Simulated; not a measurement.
**GeHO (doublet): from Hartree-Fock to the top rungs at distance Ge1–O2 = 3.075 Å, cc-pVDZ**

Aim: climb from Hartree-Fock through coupled cluster and multireference methods for GeHO (doublet) at one geometry and basis, and see what each rung misses.

Computed with an electronic-structure code, Gaussian basis. Level: cc-pVDZ, core rule «outside noble gas», up to 15 orbitals frozen.

The runs, in order: UHF; CCSD(T) on natural orbitals of UHF; CCSD(T) on UHF; BCCD(T) on natural orbitals of UHF; CISD; CCSDT(Q) on natural orbitals of UHF; CCSDT(Q) on UHF; CASSCF and MRCISD+Q, 3 electrons in 3 orbitals; CASSCF and NEVPT2, 3 electrons in 3 orbitals; CASSCF and MRCISD+Q, 11 electrons in 9 orbitals; CASSCF and MRCISD+Q(relaxed), 11 electrons in 9 orbitals; CASSCF and NEVPT2, 11 electrons in 9 orbitals.

36 further runs of the same task are left out: 13 for a known fault of the program, 19 that didn't finish, 4 set aside as unsound or not needed.

### 1 The geometry

The geometry derives from a PBE0/def2-TZVP stationary point (not a proven minimum). One bond is set to the value named and the two fragments are kept rigid. No spin-orbit coupling is included. The filled d shell of Ge may be among the frozen orbitals whatever the setting's name suggests; the logs give the count.

3 atoms, charge 0, spin multiplicity 2.

Atoms are counted from 1 here; the program's logs count them from 0.

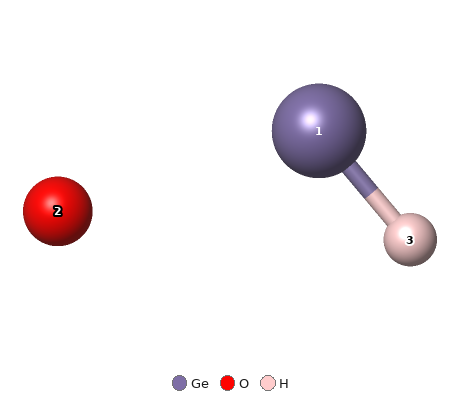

The structure; germanium purple, oxygen red, hydrogen pink; atoms are numbered from 1 in the order of the file.

As a file:

```xyz
3

Ge    0.0000   -0.0617    0.5385
O     0.0000    0.1949   -2.5257
H     0.0000    1.3545    1.2806
```

In the tables R marks a restricted open-shell determinant and U an unrestricted one; 'pair' is the active space of 3 electrons in 3 orbitals; 'valence' is the active space of 11 electrons in 9 orbitals; energies count from the table's Hartree-Fock row.

### 2 UHF

Contents of in.yaml:

```yaml
crystal:
  periodic: [false, false, false]
  atoms:
    - {symbol: Ge, position_ang: [0.000000, -0.061716, 0.538539]}
    - {symbol: O, position_ang: [0.000000, 0.194867, -2.525737]}
    - {symbol: H, position_ang: [0.000000, 1.354514, 1.280624]}
basis:
  gaussian: {orbitals: cc-pVDZ}
magnetization: {spin_polarized: true, initial_magnetization: 1}
hamiltonian: {xc: hf}
output: {orbitals: {seedname: orbitals}}
```

Launch:

```
$ dft run in.yaml --threads 1 --pin off --events-out ev --progress --plain --max-ram 2393MiB
```

Standard output, shortened:

```text
Functional definition: HF
  name "HF"
  cite "Fock, Z. Phys. 61, 126 (1930) doi:10.1007/BF01340294"
  parent pbe
[...]
504 factors; integrals over basis functions are off by at most 9.6e-4 eV
[...]
mean field -58522.36059903 eV, -2150.6570841334 hartree, gradient 6.2e-6 eV, S^2 1.763832; 8 other end points of the search recorded, 0 dependent functions left out
reference -58522.36059903 eV, -2150.6570841334 hartree; 21, 20 occupied and 25, 26 virtual orbitals, 504 factors
Total energy: -58522.36059903 eV, -2150.6570841334 hartree
```

Wall time 6.5 s (1 thread of Arm Neoverse V2, shared host).

From the report: ⟨S²⟩ of the determinant 1.764 (pure doublet: 0.75). The determinant is far from a pure spin state, so its energy mixes those of several spin states (harmless only where they are near-degenerate, as at dissociation).

### 3 CCSD(T) on natural orbitals of UHF

Changes to in.yaml since step 2:

```diff
@@ -8,4 +8,4 @@
   gaussian: {orbitals: cc-pVDZ}
-magnetization: {spin_polarized: true, initial_magnetization: 1}
-hamiltonian: {xc: hf}
-output: {orbitals: {seedname: orbitals}}
+magnetization: {spin_polarized: false, initial_magnetization: 1}
+correlation: {method: ccsd_t, electrons: outside_noble_gas}
+output: {forces: true}
```

Same command.

Standard output, shortened:

```text
Functional definition: HF
  name "HF"
  cite "Fock, Z. Phys. 61, 126 (1930) doi:10.1007/BF01340294"
  parent pbe
[...]
504 factors; integrals over basis functions are off by at most 9.6e-4 eV
[...]
mean field -58519.77730914 eV, -2150.5621499813 hartree, gradient 1.9e-8 eV, S^2 0.750000; 23 other end points of the search recorded, 0 dependent functions left out
[...]
determinant -58519.77730914 eV, -2150.5621499813 hartree, with singles and doubles -58527.47863872 eV, -2150.8451686231 hartree
determinant -58519.75285171 eV, -2150.5612511872 hartree, with singles and doubles -58527.49804516 eV, -2150.8458817965 hartree
determinant -58519.04175667 eV, -2150.5351189266 hartree, with singles and doubles -58525.70351056 eV, -2150.7799338665 hartree
determinant -58518.81916330 eV, -2150.5269387710 hartree, with singles and doubles -58525.84847919 eV, -2150.7852613654 hartree
[...]
15 core orbitals not correlated: weight in the atoms' cores, before any rotation towards them, 1.000 or more for the frozen orbitals, at most 0.000 for the correlated occupied ones
reference -58518.55310442 eV, -2150.5171612876 hartree; 6, 5 occupied and 25, 26 virtual orbitals, 504 factors
second order -7.71428842 eV of doubles, -1.11885057 eV of singles
cycle   1  -9.20291175 eV  change   -1.7e-6 eV  update   3.2e-6
[...]
cycle  21  -9.20292047 eV  change    5.4e-9 eV  update   2.9e-9
perturbative correction -0.29228078 eV, -0.0107411206 hartree
WARN: these amplitudes may be one of several solutions (largest doubles amplitude 0.25, level shift 6.87 eV)
[...]
Total energy: -58528.04830567 eV, -2150.8661034974 hartree
Atom 0 at     0.000000    -0.061716     0.538539 Å, force    -0.000000    -0.244824    -0.716246 eV/Å
Atom 1 at     0.000000     0.194867    -2.525737 Å, force     0.000000     0.028740     0.812386 eV/Å
Atom 2 at     0.000000     1.354514     1.280624 Å, force     0.000000     0.216084    -0.096139 eV/Å
Dipole moment:     0.000000    -0.021799     0.274131 e Å
```

Run time: 27 s. Hardware: 1 thread of Arm Neoverse V2, shared host.

From the report: correlation -9.4952 eV; T1 0.130; largest double amplitude 0.25. The report flags that the cluster equations may have other roots.

### 4 CCSD(T) on UHF

Changes to in.yaml since step 3:

```diff
@@ -8,3 +8,3 @@
   gaussian: {orbitals: cc-pVDZ}
-magnetization: {spin_polarized: false, initial_magnetization: 1}
+magnetization: {spin_polarized: true, initial_magnetization: 1}
 correlation: {method: ccsd_t, electrons: outside_noble_gas}
```

Launched as before.

Standard output, shortened:

```text
Functional definition: HF
  name "HF"
  cite "Fock, Z. Phys. 61, 126 (1930) doi:10.1007/BF01340294"
  parent pbe
[...]
504 factors; integrals over basis functions are off by at most 9.6e-4 eV
[...]
mean field -58522.36059903 eV, -2150.6570841334 hartree, gradient 6.2e-6 eV, S^2 1.763832; 41 other end points of the search recorded, 0 dependent functions left out
determinant -58522.36059903 eV, -2150.6570841334 hartree, with singles and doubles -58527.84709917 eV, -2150.8587092947 hartree
determinant -58522.32086654 eV, -2150.6556239916 hartree, with singles and doubles -58527.90492161 eV, -2150.8608342302 hartree
determinant -58522.30099391 eV, -2150.6548936858 hartree, with singles and doubles -58527.88352710 eV, -2150.8600479967 hartree
determinant -58522.23745385 eV, -2150.6525586317 hartree, with singles and doubles -58527.71329237 eV, -2150.8537919855 hartree
[...]
15 core orbitals not correlated: weight in the atoms' cores, before any rotation towards them, 1.000 or more for the frozen orbitals, at most 0.000 for the correlated occupied ones
reference -58522.32086654 eV, -2150.6556239916 hartree; 6, 5 occupied and 25, 26 virtual orbitals, 504 factors
second order -4.53449335 eV of doubles, -0.00000000 eV of singles
cycle   1  -5.60649509 eV  change    3.9e-6 eV  update   3.3e-6
[...]
cycle   9  -5.60649053 eV  change    6.7e-9 eV  update   4.5e-9
perturbative correction -0.09497955 eV, -0.0034904342 hartree
[...]
Total energy: -58528.02233663 eV, -2150.8651491526 hartree
Atom 0 at     0.000000    -0.061716     0.538539 Å, force    -0.000000    -0.222378    -0.652595 eV/Å
Atom 1 at     0.000000     0.194867    -2.525737 Å, force     0.000000     0.027013     0.743344 eV/Å
Atom 2 at     0.000000     1.354514     1.280624 Å, force     0.000000     0.195366    -0.090749 eV/Å
Dipole moment:     0.000000    -0.019854     0.266961 e Å
```

Run time: 44 s. Hardware: 1 thread of Arm Neoverse V2, shared host.

From the report: ⟨S²⟩ of the determinant 1.710 (pure doublet: 0.75); correlation -5.7015 eV; T1 0.033; largest double amplitude 0.08. The determinant is far from a pure spin state, so its energy mixes those of several spin states (harmless only where they are near-degenerate, as at dissociation).

### 5 BCCD(T) on natural orbitals of UHF

Changes to in.yaml since step 4:

```diff
@@ -8,4 +8,3 @@
   gaussian: {orbitals: cc-pVDZ}
-magnetization: {spin_polarized: true, initial_magnetization: 1}
-correlation: {method: ccsd_t, electrons: outside_noble_gas}
-output: {forces: true}
+magnetization: {spin_polarized: false, initial_magnetization: 1}
+correlation: {method: bccd_t, electrons: outside_noble_gas}
```

Launched as before.

Standard output, shortened:

```text
Functional definition: HF
  name "HF"
  cite "Fock, Z. Phys. 61, 126 (1930) doi:10.1007/BF01340294"
  parent pbe
[...]
504 factors; integrals over basis functions are off by at most 9.6e-4 eV
[...]
mean field -58519.77730914 eV, -2150.5621499813 hartree, gradient 1.9e-8 eV, S^2 0.750000; 23 other end points of the search recorded, 0 dependent functions left out
[...]
determinant -58519.77730914 eV, -2150.5621499813 hartree, with singles and doubles -58527.47863872 eV, -2150.8451686231 hartree
determinant -58519.75285171 eV, -2150.5612511872 hartree, with singles and doubles -58527.49804516 eV, -2150.8458817965 hartree
determinant -58519.04175667 eV, -2150.5351189266 hartree, with singles and doubles -58525.70351056 eV, -2150.7799338665 hartree
determinant -58518.81916330 eV, -2150.5269387710 hartree, with singles and doubles -58525.84847919 eV, -2150.7852613654 hartree
[...]
determinant -58518.55310442 eV, -2150.5171612876 hartree, with singles and doubles -58527.59095969 eV, -2150.8492963425 hartree
determinant -58518.55310442 eV, -2150.5171612876 hartree, with singles and doubles -58527.75601443 eV, -2150.8553619923 hartree
the reference fills the natural orbitals of an unrestricted determinant, so it is not stationary
unrestricted determinant -58522.36059903 eV, -2150.6570841334 hartree, S^2 1.7638
15 core orbitals not correlated: weight in the atoms' cores, before any rotation towards them, 1.000 or more for the frozen orbitals, at most 0.000 for the correlated occupied ones
reference -58518.55310442 eV, -2150.5171612876 hartree; 6, 5 occupied and 25, 26 virtual orbitals, 504 factors
second order -7.71428842 eV of doubles, -1.11885057 eV of singles
cycle   1  -9.35134041 eV  change   -1.5e-1 eV  update   6.6e-2
[...]
cycle  25  -9.35829732 eV  change    1.4e-7 eV  update   3.4e-6
perturbative correction -0.11174219 eV, -0.0041064497 hartree
WARN: these amplitudes may be one of several solutions (largest doubles amplitude 0.09, level shift 6.87 eV)
Total energy: -58528.02314393 eV, -2150.8651788206 hartree
```

It took 25 s on 1 thread of Arm Neoverse V2, shared host.

From the report: correlation -9.4700 eV; largest double amplitude 0.09. The report flags that the cluster equations may have other roots.

### 6 CISD

Changes to in.yaml since step 5:

```diff
@@ -9,2 +9,2 @@
 magnetization: {spin_polarized: false, initial_magnetization: 1}
-correlation: {method: bccd_t, electrons: outside_noble_gas}
+correlation: {active_space: {ras: {orbitals: [5, 1, 25], electrons: 11, max_holes: 2, max_particles: 2}, fixed_orbitals: true}}
```

Same command.

Standard output, shortened:

```text
Functional definition: HF
  name "HF"
  cite "Fock, Z. Phys. 61, 126 (1930) doi:10.1007/BF01340294"
  parent pbe
[...]
504 factors; integrals over basis functions are off by at most 9.6e-4 eV
[...]
mean field -58519.77730914 eV, -2150.5621499813 hartree, gradient 1.4e-6 eV, S^2 0.750000; 30 other end points of the search recorded, 0 dependent functions left out
reference -58519.77730914 eV, -2150.5621499813 hartree; 21, 20 occupied and 25, 26 virtual orbitals, 504 factors
state -58526.61719696 eV, -2150.8135112222 hartree
Total energy: -58526.61719696 eV, -2150.8135112222 hartree
```

Wall time 8.5 s (1 thread of Arm Neoverse V2, shared host).

From the report: 21,528 determinants.

### 7 CCSDT(Q) on natural orbitals of UHF

Changes to in.yaml since step 6:

```diff
@@ -9,2 +9,2 @@
 magnetization: {spin_polarized: false, initial_magnetization: 1}
-correlation: {active_space: {ras: {orbitals: [5, 1, 25], electrons: 11, max_holes: 2, max_particles: 2}, fixed_orbitals: true}}
+correlation: {method: ccsdt_q, electrons: outside_noble_gas}
```

The command is unchanged.

Standard output, shortened:

```text
Functional definition: HF
  name "HF"
  cite "Fock, Z. Phys. 61, 126 (1930) doi:10.1007/BF01340294"
  parent pbe
[...]
822 factors; integrals over basis functions are off by at most 1.0e-7 eV
[...]
mean field -58519.77733692 eV, -2150.5621510019 hartree, gradient 1.6e-6 eV, S^2 0.750000; 23 other end points of the search recorded, 0 dependent functions left out
[...]
determinant -58519.77733692 eV, -2150.5621510019 hartree, with singles and doubles -58527.47868705 eV, -2150.8451703992 hartree
determinant -58519.75288090 eV, -2150.5612522597 hartree, with singles and doubles -58527.49809573 eV, -2150.8458836548 hartree
determinant -58519.04180614 eV, -2150.5351207446 hartree, with singles and doubles -58525.70357389 eV, -2150.7799361937 hartree
determinant -58518.81921046 eV, -2150.5269405040 hartree, with singles and doubles -58525.84853993 eV, -2150.7852635974 hartree
[...]
determinant -58518.55314014 eV, -2150.5171626001 hartree, with singles and doubles -58527.59101143 eV, -2150.8492982438 hartree
determinant -58518.55314014 eV, -2150.5171626001 hartree, with singles and doubles -58527.75607609 eV, -2150.8553642585 hartree
the reference fills the natural orbitals of an unrestricted determinant, so it is not stationary
unrestricted determinant -58522.36066372 eV, -2150.6570865110 hartree, S^2 1.7638
15 core orbitals not correlated: weight in the atoms' cores, before any rotation towards them, 1.000 or more for the frozen orbitals, at most 0.000 for the correlated occupied ones
reference -58518.55314014 eV, -2150.5171626001 hartree; 6, 5 occupied and 25, 26 virtual orbitals, 822 factors
second order -7.71433717 eV of doubles, -1.11885112 eV of singles
cycle   1  -9.20293547 eV  change    4.9e-7 eV  update   4.5e-2
[...]
cycle  53  -9.58057346 eV  change   -9.9e-7 eV  update   4.7e-7
perturbative correction -0.08598276 eV, -0.0031598080 hartree
WARN: these amplitudes may be one of several solutions (largest doubles amplitude 0.42, level shift 6.87 eV)
Total energy: -58528.21969636 eV, -2150.8724019889 hartree
```

Run time: 71 s. Hardware: 1 thread of Arm Neoverse V2, shared host; peak memory 0.38 GiB.

From the report: correlation -9.6666 eV; T1 0.075; largest double amplitude 0.42. The report flags that the cluster equations may have other roots.

### 8 CCSDT(Q) on UHF

Changes to in.yaml since step 7:

```diff
@@ -8,3 +8,3 @@
   gaussian: {orbitals: cc-pVDZ}
-magnetization: {spin_polarized: false, initial_magnetization: 1}
+magnetization: {spin_polarized: true, initial_magnetization: 1}
 correlation: {method: ccsdt_q, electrons: outside_noble_gas}
```

Same command.

Standard output, shortened:

```text
Functional definition: HF
  name "HF"
  cite "Fock, Z. Phys. 61, 126 (1930) doi:10.1007/BF01340294"
  parent pbe
[...]
822 factors; integrals over basis functions are off by at most 1.0e-7 eV
[...]
mean field -58522.36066372 eV, -2150.6570865110 hartree, gradient 9.2e-6 eV, S^2 1.763831; 41 other end points of the search recorded, 0 dependent functions left out
determinant -58522.36066372 eV, -2150.6570865110 hartree, with singles and doubles -58527.84717899 eV, -2150.8587122284 hartree
determinant -58522.32091927 eV, -2150.6556259294 hartree, with singles and doubles -58527.90498062 eV, -2150.8608363988 hartree
determinant -58522.30104838 eV, -2150.6548956875 hartree, with singles and doubles -58527.88358899 eV, -2150.8600502709 hartree
determinant -58522.23750772 eV, -2150.6525606115 hartree, with singles and doubles -58527.71336085 eV, -2150.8537945021 hartree
[...]
determinant -58522.22855166 eV, -2150.6522314822 hartree, with singles and doubles -58527.69521258 eV, -2150.8531275657 hartree
determinant -58522.00362206 eV, -2150.6439654719 hartree, with singles and doubles -58527.49123465 eV, -2150.8456315149 hartree
determinant -58520.01705155 eV, -2150.5709603522 hartree, with singles and doubles -58527.45678483 eV, -2150.8443655076 hartree
15 core orbitals not correlated: weight in the atoms' cores, before any rotation towards them, 1.000 or more for the frozen orbitals, at most 0.000 for the correlated occupied ones
reference -58522.32091927 eV, -2150.6556259294 hartree; 6, 5 occupied and 25, 26 virtual orbitals, 822 factors
second order -4.53451487 eV of doubles, -0.00000000 eV of singles
cycle   1  -5.25509078 eV  change   -7.2e-1 eV  update   7.2e-2
[...]
cycle  73  -5.85563902 eV  change   -2.1e-7 eV  update   6.3e-7
perturbative correction -0.06340585 eV, -0.0023301218 hartree
Total energy: -58528.23996414 eV, -2150.8731468161 hartree
```

It took 73 s on 1 thread of Arm Neoverse V2, shared host; peak memory 0.26 GiB.

From the report: ⟨S²⟩ of the determinant 1.710 (pure doublet: 0.75); correlation -5.9190 eV; T1 0.072; largest double amplitude 0.38. The determinant is far from a pure spin state, so its energy mixes those of several spin states (harmless only where they are near-degenerate, as at dissociation).

### 9 CASSCF and MRCISD+Q, 3 electrons in 3 orbitals

Changes to in.yaml since step 8:

```diff
@@ -8,3 +8,3 @@
   gaussian: {orbitals: cc-pVDZ}
-magnetization: {spin_polarized: true, initial_magnetization: 1}
-correlation: {method: ccsdt_q, electrons: outside_noble_gas}
+magnetization: {spin_polarized: false, initial_magnetization: 1}
+correlation: {method: fic_mrcisd_q, electrons: outside_noble_gas, active_space: {window: {electrons: 3, orbitals: 3}}}
```

Launched as before.

Standard output, shortened:

```text
Functional definition: HF
  name "HF"
  cite "Fock, Z. Phys. 61, 126 (1930) doi:10.1007/BF01340294"
  parent pbe
[...]
504 factors; integrals over basis functions are off by at most 9.6e-4 eV
[...]
mean field -58519.77730914 eV, -2150.5621499813 hartree, gradient 1.4e-6 eV, S^2 0.750000; 30 other end points of the search recorded, 0 dependent functions left out
reference -58519.77730914 eV, -2150.5621499813 hartree; 21, 20 occupied and 25, 26 virtual orbitals, 504 factors
state -58522.24672514 eV, -2150.6528993455 hartree
contracted CI cycle   1: correlation 0.00000000 eV, 0.0000000000 hartree, residual 2.23e1 eV
contracted CI cycle   2: correlation -5.28591255 eV, -0.1942537033 hartree, residual 2.38e0 eV
contracted CI cycle   3: correlation -5.37870230 eV, -0.1976636636 hartree, residual 7.29e-1 eV
[...]
contracted CI cycle  10: correlation -5.75592346 eV, -0.2115262857 hartree, residual 5.09e-2 eV
contracted CI cycle  11: correlation -5.75600308 eV, -0.2115292117 hartree, residual 3.71e-2 eV
contracted CI cycle  12: correlation -5.75604725 eV, -0.2115308350 hartree, residual 2.77e-2 eV
contracted CI cycle  13: correlation -5.75606635 eV, -0.2115315367 hartree, residual 1.28e-2 eV
contracted CI cycle  14: correlation -5.75606991 eV, -0.2115316676 hartree, residual 5.88e-3 eV
contracted CI cycle  15: correlation -5.75607076 eV, -0.2115316990 hartree, residual 3.17e-3 eV
contracted CI cycle  16: correlation -5.75607105 eV, -0.2115317096 hartree, residual 1.93e-3 eV
contracted CI cycle  17: correlation -5.75607113 eV, -0.2115317125 hartree, residual 7.04e-4 eV
state -58519.45374123 eV, -2150.5502590799 hartree; corrected -58525.93257435 eV, -2150.7883518054 hartree
state -58522.24672514 eV, -2150.6528993455 hartree; corrected -58528.11002359 eV, -2150.8683715892 hartree
Total energy: -58528.11002359 eV, -2150.8683715892 hartree
```

Wall time 13 s (1 thread of Arm Neoverse V2, shared host).

From the report: 9 determinants; active occupations 1.41, 1.00, 0.59.

### 10 CASSCF and NEVPT2, 3 electrons in 3 orbitals

Changes to in.yaml since step 9:

```diff
@@ -9,2 +9,2 @@
 magnetization: {spin_polarized: false, initial_magnetization: 1}
-correlation: {method: fic_mrcisd_q, electrons: outside_noble_gas, active_space: {window: {electrons: 3, orbitals: 3}}}
+correlation: {method: sc_nevpt2, electrons: outside_noble_gas, active_space: {window: {electrons: 3, orbitals: 3}}}
```

Same command.

Standard output, shortened:

```text
Functional definition: HF
  name "HF"
  cite "Fock, Z. Phys. 61, 126 (1930) doi:10.1007/BF01340294"
  parent pbe
[...]
504 factors; integrals over basis functions are off by at most 9.6e-4 eV
[...]
mean field -58519.77730914 eV, -2150.5621499813 hartree, gradient 1.4e-6 eV, S^2 0.750000; 30 other end points of the search recorded, 0 dependent functions left out
reference -58519.77730914 eV, -2150.5621499813 hartree; 21, 20 occupied and 25, 26 virtual orbitals, 504 factors
state -58522.24672514 eV, -2150.6528993455 hartree
state -58522.24672514 eV, -2150.6528993455 hartree; corrected -58527.07306495 eV, -2150.8302640619 hartree
state -58520.24226713 eV, -2150.5792368722 hartree
state -58520.24226713 eV, -2150.5792368722 hartree; corrected -58526.30631590 eV, -2150.8020865539 hartree
state -58522.24672514 eV, -2150.6528993455 hartree; corrected -58527.07306495 eV, -2150.8302640619 hartree
state -58519.45374123 eV, -2150.5502590799 hartree
state -58519.45374123 eV, -2150.5502590799 hartree; corrected -58524.44068364 eV, -2150.7335258331 hartree
state -58522.24672514 eV, -2150.6528993455 hartree; corrected -58527.07306495 eV, -2150.8302640619 hartree
Total energy: -58527.07306495 eV, -2150.8302640619 hartree
```

Run time: 12 s. Hardware: 1 thread of Arm Neoverse V2, shared host.

From the report: 9 determinants; active occupations 1.41, 1.00, 0.59.

(Continued in part 2 of 2.)
